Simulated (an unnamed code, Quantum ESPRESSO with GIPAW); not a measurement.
# How the field shapes the ¹⁷O line of KHCO₃

Kalicinite (KHCO₃) in the monoclinic space group P2₁/c. GIPAW with PBEsol, as programmed for Quantum ESPRESSO, gave the shielding tensors, after the atoms had been relaxed in the given cell. The field gradients at the nuclei come from a PBEsol calculation by the unnamed code on the same atoms. ¹⁷O has spin 5/2. Drawn is its central transition under fast spinning, to second order in the quadrupolar coupling, with 3.2 ppm of broadening; dotted lines mark the isotropic shifts.

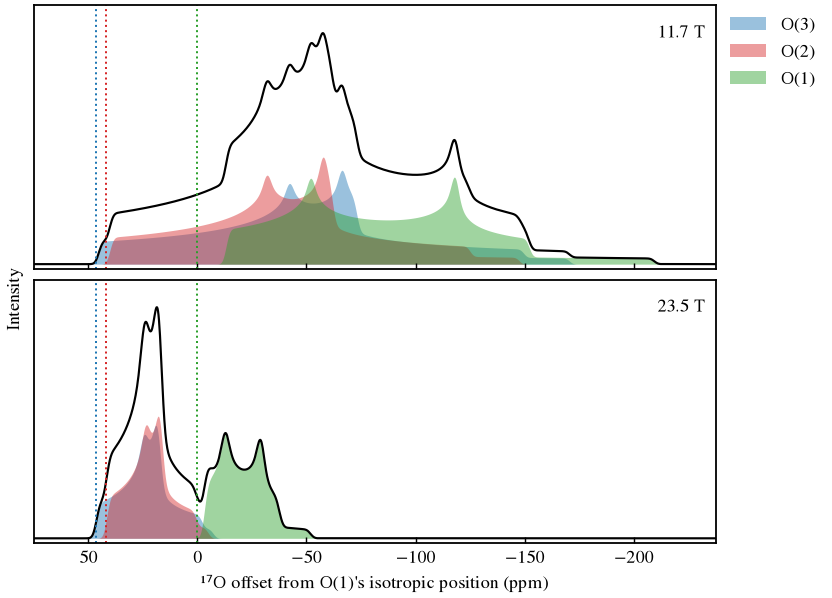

| site | neighbours | atoms in the computed cell | offset (ppm) | C_Q (MHz) | η |
| --- | --- | --- | --- | --- | --- |
| O(3) | one C and four K at 1.26 to 3.00 Å | 4 | 46.5 | 7.75 | 0.77 |
| O(2) | one C and two K at 1.28 to 2.84 Å | 4 | 42.0 | 7.28 | 0.72 |
| O(1) | the oxygen of a hydroxyl group | 4 | 0.0 | 7.91 | 0.33 |

Each site gives one such line: its steps and horns come from crystallites in all orientations, not from several sites. The second-order effect pulls the line to the right of its isotropic position, the centre of gravity of O(1) by 85.3 ppm at 11.7 T and by 21.1 ppm at 23.5 T. In ppm it falls with the square of the field, so the line also narrows by the same factor, 4.0.

Measured cost of this study's runs, whether or not they are used above (PBEsol, KHCO3, 24 atoms), on shared hosts:

| program | run | k-mesh | cutoff | hardware | wall time |
| --- | --- | --- | --- | --- | --- |
| unnamed code | SCF and fields at the nuclei | 5×3×2 | 420 eV | 4 threads of Arm Neoverse V1 | 4.9 s |

Each time is that of one step. Some steps read the files of earlier runs, which need not all be listed here.

[This study's Quantum ESPRESSO runs used a patched development version (8.0dev).]
